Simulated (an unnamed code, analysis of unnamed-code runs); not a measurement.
# K2Se(111): segregation of As_Se, part 2 of 2

How does the energy of As_Se change with depth under the (111) face of K2Se? Model: a cell of 36 host atoms with 1 Se taken out and 1 As put in, a symmetric slab with vacuum.

unnamed code; plane-wave PAW DFT, PBE; a slab with vacuum, neutral defects.

So far. Step 2 (The clean slab): On a dense mesh the slab's energy differs by 19 meV an atom, so the supercells take one more k-point along each vector. Step 3 (Does the supercell reconstruct?): Atoms end at most 0.04 Å from the small cell's positions, so the small cell's structure is at least a local minimum.

## (4) The defect, layer by layer

Level of this step: plane-wave PAW DFT, PBE, periodic cell with vacuum; relaxation of a neutral defect in a slab (unnamed code).

Each layer's defect is relaxed from random displacements. Layer 1 is shown in full.

layer1_M1.relax/input.yaml reads:

```yaml
crystal:
  lattice:
    - [10.849722, 0.0, 0.0]
    - [-5.42486, 9.396134, 0.0]
    - [0.0, 0.0, 24.0]
  atoms:
    - { symbol: K, position: [0.16745088, 0.33428787, 0.45256172] }
    - { symbol: K, position: [0.33418602, 0.16767404, 0.64022312] }
    - { symbol: K, position: [0.00051392, 0.00052894, 0.26662584] }
    - { symbol: K, position: [0.33411947, 0.16776535, 0.36018472] }
    - { symbol: K, position: [0.00091436, 0.00096416, 0.54776281] }
    - { symbol: K, position: [0.16697687, 0.33382838, 0.7339031] }
    - { symbol: Se, position: [0.00059002, 0.0007691, 0.68878402] }
    - { symbol: Se, position: [0.16735916, 0.33418729, 0.31158637] }
    - { symbol: Se, position: [0.33414255, 0.16768157, 0.50025405] }
    - { symbol: K, position: [0.16738325, 0.83423165, 0.45252531] }
    - { symbol: K, position: [0.33398053, 0.66726167, 0.64026007] }
    - { symbol: K, position: [0.00055758, 0.50089964, 0.26662992] }
    - { symbol: K, position: [0.33411287, 0.66733212, 0.36020601] }
    - { symbol: K, position: [0.00100527, 0.50109818, 0.54779487] }
    - { symbol: K, position: [0.16734692, 0.83418869, 0.73369273] }
    - { symbol: Se, position: [0.00059527, 0.50076636, 0.68869231] }
    - { symbol: Se, position: [0.16714011, 0.83414473, 0.31171047] }
    - { symbol: Se, position: [0.33420665, 0.66772274, 0.50014266] }
    - { symbol: K, position: [0.6675675, 0.33427779, 0.45264753] }
    - { symbol: K, position: [0.83403016, 0.16747406, 0.64006931] }
    - { symbol: K, position: [0.50031058, 0.00075503, 0.26664383] }
    - { symbol: K, position: [0.83404153, 0.16752551, 0.36000809] }
    - { symbol: K, position: [0.50078221, 0.00092429, 0.54791639] }
    - { symbol: K, position: [0.66749207, 0.33402488, 0.73399789] }
    - { symbol: Se, position: [0.50081897, 0.0007944, 0.68878303] }
    - { symbol: Se, position: [0.66722834, 0.33426075, 0.31159044] }
    - { symbol: Se, position: [0.83414679, 0.16775847, 0.5001031] }
    - { symbol: K, position: [0.66749707, 0.83444242, 0.45249296] }
    - { symbol: K, position: [0.83370317, 0.66731164, 0.64009853] }
    - { symbol: K, position: [0.50064624, 0.50090641, 0.2663019] }
    - { symbol: K, position: [0.83361797, 0.66722616, 0.36023743] }
    - { symbol: K, position: [0.50059864, 0.5009705, 0.54780229] }
    - { symbol: K, position: [0.66748937, 0.83415121, 0.73398024] }
    - { symbol: As, position: [0.5005647, 0.50066206, 0.68889135] }
    - { symbol: Se, position: [0.66721766, 0.83414237, 0.31150687] }
    - { symbol: Se, position: [0.83407302, 0.66775566, 0.50017145] }
basis:
  ecutwfc: 420
  xc_grid: 2
hamiltonian:
  xc: pbe
kpoints:
  mp_grid: { grid: [2, 2, 1] }
magnetization:
  spin_polarized: true
  initial_magnetization: 1
  spin_locking: { lock_magnetization: hard }
scf:
  occupations: { method: fermi_dirac, width: 0.01 }
  max_iter: 100
output:
  forces: true
relax:
  f_tol: 0.03
  max_steps: 90
  random_displacement: { amplitude: 0.05, seed: 4616 }
```

Launch:

```console
$ dft run input.yaml --threads 4 --pin off --max-ram 18841MiB --backend cpu --events-out ev --progress --plain --runs-dir out
```

Numbers of over 12 decimals in the logs are rounded to 6 here.

The program printed:

```text
[...]
Crystal: 36 atoms, lattice volume = 2446.691 Å³
Basis set: ecut = 420 eV, 47721 PW (Γ), exchange–correlation on 150×150×324 points (8 copies of the dense FFT grid, shifted against one another)
Bands: 245, of which v1, the nominal top of the filled ones, is band 204 counted from 1 (203 counted from 0)
Symmetry: 1 space group operations
k-points: 4
[...]
Starting moments: Σ|m| = 1 μB on 36 of 36 sites
[...]
SCF iter   1: F=—  HF=-101974.142797 eV  |F-HF|=—  |Δ(HF+E_count)|=         —  Δρ=1.22e-2 (↑1.22e-2 ↓1.18e-2)  dr2=4.89e1  dr2_m=1.51e-1  M=1.000 μB ∫|m|=1.038 μB  β_m=0.30  ethr=3.10e-3  ⟨swp⟩=6.0  Hψ=7840  notcnv=0  defer=162
[...]
spin=Collinear: Resta preconditioning applied to the charge; magnetization (m = ρ↑ − ρ↓) channel mixes plain (no charge-response kernel on spin).
SCF iter   2: F=—  HF=-101961.255735 eV  |F-HF|=—  |Δ(HF+E_count)|=    1.29e1  Δρ=6.10e-3 (↑6.10e-3 ↓5.88e-3)  dr2=1.31e1  dr2_m=6.73e-2  M=1.000 μB ∫|m|=1.038 μB  β_m=0.44  ethr=3.10e-3  ⟨swp⟩=2.0  Hψ=2694  notcnv=0  defer=274
[...]
SCF iter  12: F=-101957.797760 eV  HF=-101957.797762 eV  |F-HF|=1.78e-6  |Δ(HF+E_count)|=   1.82e-5  Δρ=3.67e-6 (↑2.73e-6 ↓3.67e-6)  dr2=2.10e-6  dr2_m=6.24e-8  M=1.000 μB ∫|m|=1.091 μB  ethr=1.14e-9  ⟨swp⟩=4.5  Hψ=5767  notcnv=0
SCF 1 converged in 12 iterations: F = -101957.797760 eV  dr2 = 2.10e-6
[...]
relax step   1: F+E_penalty+E_count = -101957.79776040 eV  Δ(F+E_penalty+E_count) = +0.000e0 eV  max|allowed force component| = 2.532e-1 eV/Å  Δτ_max = 0.0000 Å  (12 SCF iters, dr2 threshold 2.25e-5 eV, accepted)
[...]
relax step   2: F+E_penalty+E_count = -101957.88515062 eV  Δ(F+E_penalty+E_count) = -8.739e-2 eV  max|allowed force component| = 8.049e-2 eV/Å  Δτ_max = 0.0618 Å  (10 SCF iters, dr2 threshold 4.01e-6 eV, accepted)
[...]
relax step   3: F+E_penalty+E_count = -101957.90360776 eV  Δ(F+E_penalty+E_count) = -1.846e-2 eV  max|allowed force component| = 1.629e-2 eV/Å  Δτ_max = 0.0563 Å  (11 SCF iters, accepted)
SCF converged after 11 iterations
Stability checked in part: among states of this total moment the steps that led to this state did not find it unstable. No probe was made; neither looks for a lower state of another moment (fixed_total_moment; see scf.lower_state_search)
Magnetization: 1.0000 μB (204.0000 up, 203.0000 down)
Absolute magnetization: 1.0910 μB (∫|ρ↑−ρ↓|, with the PAW one-centre terms)
[...]
Per-site moments (μB) at R_I (Å): [(-5.018812922163642e-5, 1.373464), (0.00232311, 1.362810), (2.7093665040848726e-6, 1.365489), [... 33 left out ...]
Free energy (F): -101957.903608 eV
[...]
Internal energy: -101957.903604 eV  (E = F + TS)
E sigma→0 (E₀):  -101957.903606 eV
Entropy (-TS):   -0.000004 eV (-0.000 meV/atom)
Fermi energy:    1.053053 (↑ 1.425258, ↓ 1.053053) eV
[...]
--- Forces (eV/Å), atoms counted from 1 ---
  atom   1  K      0.00087509    -0.00196810     0.00909334
  atom   2  K      0.00489525     0.00285176    -0.00346425
  atom   3  K     -0.00726216    -0.00420443    -0.00473451
  atom   4  K      0.00080106    -0.00354311     0.00507295
  atom   5  K     -0.00147281    -0.00198645     0.00183892
  atom   6  K      0.00222326     0.00214933     0.00625479
  atom   7  Se     0.00795382    -0.00194820     0.00593131
  atom   8  Se    -0.00485790     0.00072143     0.00205398
  atom   9  Se     0.00005288    -0.00322460    -0.00810580
  atom  10  K      0.00190385     0.00474418    -0.00195572
  atom  11  K      0.00434783     0.00071555     0.00074139
  atom  12  K      0.00193611    -0.00085590    -0.00293615
  atom  13  K     -0.00386078     0.00556703    -0.00299300
  atom  14  K      0.00321616     0.00200728    -0.00844572
[...]
atom  32  K     -0.00619880     0.00093873     0.01427729
  atom  33  K     -0.00221887    -0.00241633    -0.00569052
  atom  34  As     0.00061108     0.00258179    -0.00601223
  atom  35  Se    -0.00009445     0.00078279     0.00957588
  atom  36  Se     0.00460469    -0.00701294     0.00443404
  max |Σ_I F_I| component: 5.31e-5 eV/Å
--- Relaxed structure (3 steps of the walk, 3 accepted, 0 SCFs on fresh bases) ---
  F+E_penalty+E_count = -101957.90360776 eV   max|allowed force component| = 1.629e-2 eV/Å
  atoms:
    - { symbol: K, position: [0.166880, 0.335137, 0.451998] }
    - { symbol: K, position: [0.330166, 0.162102, 0.641307] }
    - { symbol: K, position: [0.001923, 0.002408, 0.266393] }
    - { symbol: K, position: [0.334511, 0.169192, 0.359977] }
    - { symbol: K, position: [0.000821, 0.002439, 0.547550] }
    - { symbol: K, position: [0.156681, 0.329916, 0.734206] }
    - { symbol: Se, position: [-0.000417, 0.001178, 0.688459] }
    - { symbol: Se, position: [0.167836, 0.335625, 0.311174] }
    - { symbol: Se, position: [0.334522, 0.169533, 0.500105] }
    - { symbol: K, position: [0.167289, 0.834876, 0.452574] }
    - { symbol: K, position: [0.330424, 0.671042, 0.641133] }
    - { symbol: K, position: [0.001189, 0.502613, 0.266204] }
    - { symbol: K, position: [0.334646, 0.668513, 0.360077] }
    - { symbol: K, position: [-7.738779587113109e-5, 0.500991, 0.547932] }
    - { symbol: K, position: [0.166254, 0.834532, 0.735902] }
    - { symbol: Se, position: [-0.000288, 0.501468, 0.688228] }
    - { symbol: Se, position: [0.167997, 0.835451, 0.311598] }
    - { symbol: Se, position: [0.334100, 0.667707, 0.500192] }
    - { symbol: K, position: [0.667927, 0.335424, 0.452203] }
    - { symbol: K, position: [0.833256, 0.167431, 0.638859] }
[...]
- { symbol: Se, position: [0.499758, 0.001229, 0.688284] }
    - { symbol: Se, position: [0.667547, 0.335849, 0.311191] }
    - { symbol: Se, position: [0.833851, 0.168213, 0.499404] }
[...]
- { symbol: K, position: [0.839250, 0.671439, 0.640505] }
    - { symbol: K, position: [0.500807, 0.502385, 0.266580] }
    - { symbol: K, position: [0.834371, 0.668624, 0.359883] }
    - { symbol: K, position: [0.501209, 0.501839, 0.546913] }
    - { symbol: K, position: [0.671176, 0.844076, 0.734476] }
    - { symbol: As, position: [0.499765, 0.501173, 0.691639] }
    - { symbol: Se, position: [0.667978, 0.835773, 0.311018] }
    - { symbol: Se, position: [0.833555, 0.668673, 0.499712] }
```

It took 11 min on 4 threads of Arm Neoverse N1, shared host; peak memory 11 GiB; 45 min of CPU time.

The steps of the relaxation:

| step | energy less that of the first step (eV) | largest force component (eV/Å) |
| --- | --- | --- |
| 1 | 0.0000 | 0.2532 |
| 2 | -0.0874 | 0.0805 |
| 3 | -0.1058 | 0.0163 |

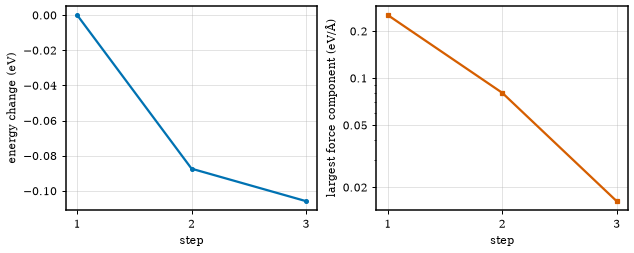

Energy and largest force along the relaxation.

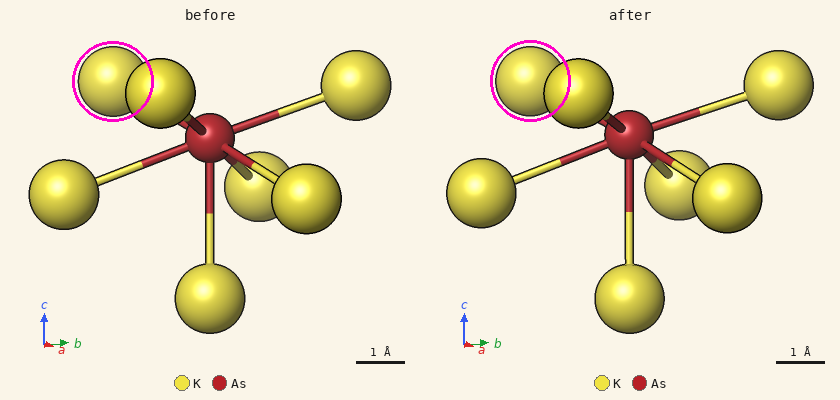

Before and after: the atoms that start within 5 Å of the centre. K6, which moves most, is ringed if it is among them.

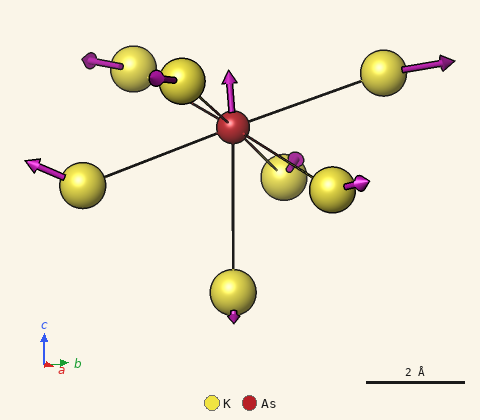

Displacements in the relaxation from the typed sites near the centre, exaggerated, the mean shift taken out; the longest in the cell stands for 0.10 Å.

The atoms that moved most (Å, from the sites as typed, ahead of the random displacement, the mean shift of all atoms taken out):

| atom | dx | dy | dz | length |
| --- | --- | --- | --- | --- |
| K6 | -0.084 | -0.046 | 0.008 | 0.096 |
| K24 | 0.072 | -0.050 | 0.008 | 0.088 |
| K33 | -0.007 | 0.084 | 0.013 | 0.085 |
| K2 | -0.007 | -0.062 | 0.027 | 0.068 |
| As34 | -0.005 | -0.004 | 0.067 | 0.067 |
| K11 | -0.053 | 0.026 | 0.022 | 0.063 |
| K15 | -0.007 | -0.006 | 0.054 | 0.055 |
| K29 | 0.044 | 0.030 | 0.011 | 0.054 |

Final coordinates:

```xyz
36
Lattice="10.8497 0.0000 0.0000 -5.4249 9.3961 0.0000 0.0000 0.0000 24.0000" Properties=species:S:1:pos:R:3
K    -0.0075    3.1490   10.8479
K     2.7028    1.5231   15.3914
K     0.0078    0.0226    6.3934
K     2.7115    1.5897    8.6395
K    -0.0043    0.0229   13.1412
K    -0.0898    3.0999   17.6209
Se   -0.0109    0.0111   16.5230
Se    0.0003    3.1536    7.4682
Se    2.7098    1.5930   12.0025
K    -2.7140    7.8446   10.8618
K    -0.0553    6.3052   15.3872
K    -2.7137    4.7226    6.3889
K     0.0042    6.2814    8.6418
K    -2.7186    4.7074   13.1504
K    -2.7234    7.8414   17.6616
Se   -2.7235    4.7119   16.5175
Se   -2.7095    7.8500    7.4783
Se    0.0027    6.2739   12.0046
K     5.4272    3.1517   10.8529
K     8.1323    1.5732   15.3326
K     5.4229    0.0245    6.3968
K     8.1343    1.5917    8.6293
K     5.4228    0.0186   13.1372
K     5.4955    3.0976   17.6230
Se    5.4156    0.0115   16.5188
Se    5.4208    3.1557    7.4686
Se    8.1345    1.5806   11.9857
K     2.7109    7.8499   10.8501
K     5.4632    6.3089   15.3721
K     2.7083    4.7205    6.3979
K     5.4255    6.2825    8.6372
K     2.7156    4.7153   13.1259
K     2.7031    7.9311   17.6274
As    2.7035    4.7091   16.5993
Se    2.7134    7.8530    7.4644
Se    5.4164    6.2829   11.9931
```

Neighbours of As34 at the end:

| atom | distance (Å) |
| --- | --- |
| K6 | 3.382 |
| K33 | 3.382 |
| K24 | 3.382 |
| K2 | 3.407 |
| K11 | 3.410 |
| K29 | 3.418 |
| K32 | 3.473 |
| Se16 | 5.423 |
| Se7 | 5.424 |
| Se25 | 5.425 |

All relaxations:

| layer | depth (Å) | moment (μB) | outcome | structures computed | largest displacement from the input (Å) | time |
| --- | --- | --- | --- | --- | --- | --- |
| 1 | 1.08 | 1 | converged | 3 | 0.10 | 11 min |
| 2 | 5.61 | 1 | converged | 4 | 0.10 | 24 min |

The relaxation ends 2.9 meV an atom lower than the displaced start, with a largest force component of 0.016 eV/Å.

## (5) Energies and states

Single points on the relaxed structures give the energies, all at one sampling, and show where the defect's states lie.

layer1_M1.point.pbe/input.yaml reads:

```yaml
crystal:
  lattice:
    - [10.849722, 0.0, 0.0]
    - [-5.42486, 9.396134, 0.0]
    - [0.0, 0.0, 24.0]
  atoms:
    - { symbol: K, position: [0.16687953, 0.33513693, 0.45199767] }
    - { symbol: K, position: [0.33016626, 0.16210153, 0.6413066] }
[... 8 atom lines left out ...]
    - { symbol: K, position: [0.33042413, 0.67104186, 0.64113346] }
[... 12 atom lines left out ...]
    - { symbol: K, position: [0.67134988, 0.32966981, 0.73429289] }
[... 4 atom lines left out ...]
    - { symbol: K, position: [0.83924957, 0.67143941, 0.64050462] }
[... 3 atom lines left out ...]
    - { symbol: K, position: [0.67117602, 0.84407608, 0.73447578] }
    - { symbol: As, position: [0.49976456, 0.50117316, 0.69163933] }
[... 1 atom line left out ...]
    - { symbol: Se, position: [0.83355499, 0.66867314, 0.4997117] }
basis:
  ecutwfc: 420
  xc_grid: 2
hamiltonian:
  xc: pbe
kpoints:
  mp_grid: { grid: [2, 2, 1] }
magnetization:
  spin_polarized: true
  initial_magnetization: 1
  spin_locking: { lock_magnetization: hard }
scf:
  occupations: { method: fermi_dirac, width: 0.01 }
  max_iter: 80
output:
  forces: true
  eigenvalues: true
  eigenstates: { localisation: true }
  populations: true
checkpoint:
  write: "../layer1_M1.point.pbe.run"
  compress: false
  write_wavefunctions: false
  write_every: 100000
```

The program printed:

```text
[...]
Crystal: 36 atoms, lattice volume = 2446.691 Å³
Basis set: ecut = 420 eV, 47721 PW (Γ), exchange–correlation on 150×150×324 points (8 copies of the dense FFT grid, shifted against one another)
Bands: 245, of which v1, the nominal top of the filled ones, is band 204 counted from 1 (203 counted from 0)
Symmetry: 1 space group operations
[...]
k-points: 4
[...]
Starting moments: Σ|m| = 1 μB on 36 of 36 sites
[...]
SCF iter   1: F=—  HF=-101974.211738 eV  |F-HF|=—  |Δ(HF+E_count)|=         —  Δρ=1.22e-2 (↑1.22e-2 ↓1.18e-2)  dr2=4.88e1  dr2_m=1.50e-1  M=1.000 μB ∫|m|=1.038 μB  β_m=0.30  ethr=3.10e-3  ⟨swp⟩=6.0  Hψ=7842  notcnv=0  defer=159
[...]
SCF iter  14: F=-101957.903608 eV  HF=-101957.903608 eV  |F-HF|=3.35e-10  |Δ(HF+E_count)|=   5.94e-8  Δρ=1.94e-7 (↑1.80e-7 ↓1.94e-7)  dr2=6.63e-9  dr2_m=1.61e-10  M=1.000 μB ∫|m|=1.092 μB  ethr=2.46e-11  ⟨swp⟩=23.2  Hψ=12312  notcnv=0
SCF 1 converged in 14 iterations: F = -101957.903608 eV  dr2 = 6.63e-9
[...]
SCF converged after 14 iterations
[...]
Magnetization: 1.0000 μB (204.0000 up, 203.0000 down)
Absolute magnetization: 1.0910 μB (∫|ρ↑−ρ↓|, with the PAW one-centre terms)
[...]
Per-site moments (μB) at R_I (Å): [(-5.0219603090840114e-5, 1.373464), (0.00232297, 1.362810), (2.6793216017280437e-6, 1.365489), [... 33 left out ...]
Free energy (F): -101957.903608 eV
[...]
Internal energy: -101957.903604 eV  (E = F + TS)
E sigma→0 (E₀):  -101957.903606 eV
Entropy (-TS):   -0.000004 eV (-0.000 meV/atom)
Fermi energy:    1.053024 (↑ 1.425243, ↓ 1.053024) eV
[...]
--- Forces (eV/Å), atoms counted from 1 ---
  atom   1  K      0.00087519    -0.00196570     0.00909493
  atom   2  K      0.00488693     0.00285499    -0.00346723
  [... 3 atoms left out ...]
  atom   6  K      0.00222309     0.00214549     0.00623350
  [... 4 atoms left out ...]
  atom  11  K      0.00434907     0.00071034     0.00072434
  [... 4 atoms left out ...]
  atom  16  Se    -0.00028002     0.00221925     0.01236840
  [... 7 atoms left out ...]
  atom  24  K     -0.00218337     0.00338910    -0.00726098
  atom  25  Se    -0.00124189    -0.00174877     0.01250736
  [... 3 atoms left out ...]
  atom  29  K     -0.00322594    -0.00483667     0.01472625
  [... 2 atoms left out ...]
  atom  32  K     -0.00622113     0.00093855     0.01427845
  atom  33  K     -0.00220949    -0.00241733    -0.00569397
  atom  34  As     0.00062010     0.00258362    -0.00605515
  [... 2 atoms left out ...]
  max |Σ_I F_I| component: 7.02e-5 eV/Å
--- Band table (eV; the first three rows and the last of 8) ---
[...]
[... further k-points left out ...]
--- Löwdin populations: 36 sites ---
  site symbol       q [e]    m [muB]
     0      K      8.3203    -0.0000
     1      K      8.3367    -0.0005
  [... 3 atoms left out ...]
     5      K      8.2910     0.0018
  [... 4 atoms left out ...]
    10      K      8.3366    -0.0004
  [... 4 atoms left out ...]
    15     Se     17.2565     0.0042
  [... 7 atoms left out ...]
    23      K      8.2888     0.0031
    24     Se     17.2561     0.0046
  [... 3 atoms left out ...]
    28      K      8.3378    -0.0013
  [... 2 atoms left out ...]
    31      K      8.3076     0.0223
    32      K      8.2889     0.0030
    33     As     16.1863     0.9178
  [... 2 atoms left out ...]
  spilling = 0.004193 (of n_electrons = 407.000000)
```

Run time: 6 min. Hardware: 4 threads; peak memory 11 GiB; 24 min of CPU time.

States next to the filling edge at the first k-point, on the run's own zero (eigenstates.tsv). The participation number counts the atoms that a state is spread over, of 36; bands count from 0.

| spin | band | energy (eV) | occupation | participation | largest share on | share |
| --- | --- | --- | --- | --- | --- | --- |
| down | 197 | 0.091 | 1.00 | 5.8 | Se25 | 0.30 |
| down | 198 | 0.131 | 1.00 | 5.3 | Se7 | 0.36 |
| down | 199 | 0.133 | 1.00 | 5.4 | Se16 | 0.34 |
| down | 200 | 0.173 | 1.00 | 4.2 | Se25 | 0.28 |
| down | 201 | 0.950 | 1.00 | 2.0 | As34 | 0.69 |
| down | 202 | 0.951 | 1.00 | 2.0 | As34 | 0.69 |
| down | 203 | 1.174 | 0.00 | 1.9 | As34 | 0.72 |
| down | 204 | 2.119 | 0.00 | 23.2 | K12 | 0.08 |
| down | 205 | 2.433 | 0.00 | 15.5 | K15 | 0.11 |
| down | 206 | 2.982 | 0.00 | 21.5 | K15 | 0.07 |
| down | 207 | 3.514 | 0.00 | 29.7 | K10 | 0.05 |
| up | 198 | 0.109 | 1.00 | 6.2 | As34 | 0.30 |
| up | 199 | 0.128 | 1.00 | 5.5 | Se7 | 0.33 |
| up | 200 | 0.129 | 1.00 | 5.5 | Se16 | 0.35 |
| up | 201 | 0.173 | 1.00 | 4.2 | Se16 | 0.28 |
| up | 202 | 0.735 | 1.00 | 2.1 | As34 | 0.68 |
| up | 203 | 0.736 | 1.00 | 2.1 | As34 | 0.68 |
| up | 204 | 2.108 | 0.00 | 23.7 | K12 | 0.07 |
| up | 205 | 2.408 | 0.00 | 15.3 | K15 | 0.10 |
| up | 206 | 2.954 | 0.00 | 21.9 | K12 | 0.07 |
| up | 207 | 3.509 | 0.00 | 30.3 | K32 | 0.05 |
| up | 208 | 3.512 | 0.00 | 30.3 | K32 | 0.05 |

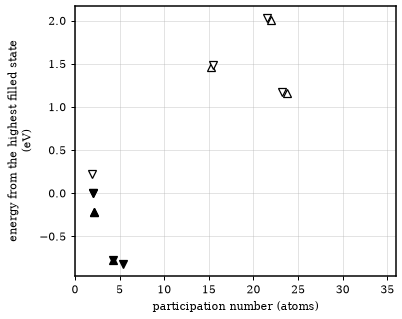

States next to the filling edge at the first k-point: energy against spread. Filled marks are occupied, open marks empty; triangles up and down are the spins.

Under PBE, periodic cell with vacuum at the first k-point of a 2×2×1 Γ-centred mesh, the highest filled state is spin down, spread over 2 of 36 atoms, and the lowest empty one, 0.22 eV above it, is spin down, spread over 2 of 36 atoms.

Löwdin populations of the atoms near the centre, and their excess over far atoms of the same element, which can also hold differences between inequivalent host sites (the log counts sites from 0):

| atom | distance from the centre (Å) | electrons | excess |
| --- | --- | --- | --- |
| As34 | 0.07 | 16.186 | - |
| K2 | 3.38 | 8.337 | 0.033 |
| K29 | 3.39 | 8.338 | 0.034 |
| K24 | 3.39 | 8.289 | -0.015 |
| K11 | 3.40 | 8.337 | 0.032 |
| K33 | 3.41 | 8.289 | -0.015 |
| K32 | 3.41 | 8.308 | 0.003 |
| K6 | 3.41 | 8.291 | -0.013 |

The largest moments in the atoms' spheres: As34 0.58, K32 0.02, Se18 0.01, Se9 0.01, Se36 0.01, Se25 0.00 μB.

Against the clean slab and Se (trigonal (grey) selenium) and As (grey arsenic (A7)):

| layer | depth (Å) | total moment (μB) | formation energy (eV) | against the deepest layer (eV) |
| --- | --- | --- | --- | --- |
| 1 | 1.08 | 1 | 2.85 | -0.08 |
| 2 | 5.61 | 1 | 2.93 | 0.00 |

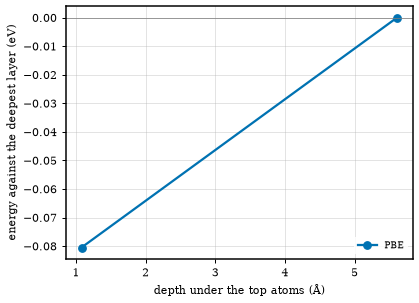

Lowest energy of the defect in each layer, against the deepest one.

## (6) Summary of results

```yaml
highest_less_deepest_of_the_layers_obtained_pbe: -0.08 eV
layer_of_the_lowest_energy_pbe: 1
```

Under PBE As_Se is 0.08 eV lower in layer 1 than in layer 2, 5.6 Å down, so it segregates to the surface. At 600 K the Boltzmann factor between the best layer and the deepest is about 5 a site, entropy of vibration left out. The clean slab's gap at this sampling is 1.98 eV. Limits: neutral states alone; one site a layer, which need not be the same crystallographic site in every layer, at most four layers; one defect on one side of the slab, 10.8 Å from its images and with no dipole correction; the deepest layer of so thin a slab is not yet bulk, and the thickness was not varied; the in-plane lattice is the database's, not relaxed here; no adsorbates, no temperature.

[Logs are printed without paths, hosts, clocks, repeated set-up lines and the standing remarks that a program may print on its own settings, such as how far it seeks lower states.]

[Hosts, paths, dates, database ids (printed as entryN), source tags and the programs' standing remarks are cut or masked in the printed files.]

[Maps of the electrostatic potential energy from the unnamed code leave out the sawtooth potential of an applied field or a dipole correction, so their vacuum need not be flat.]
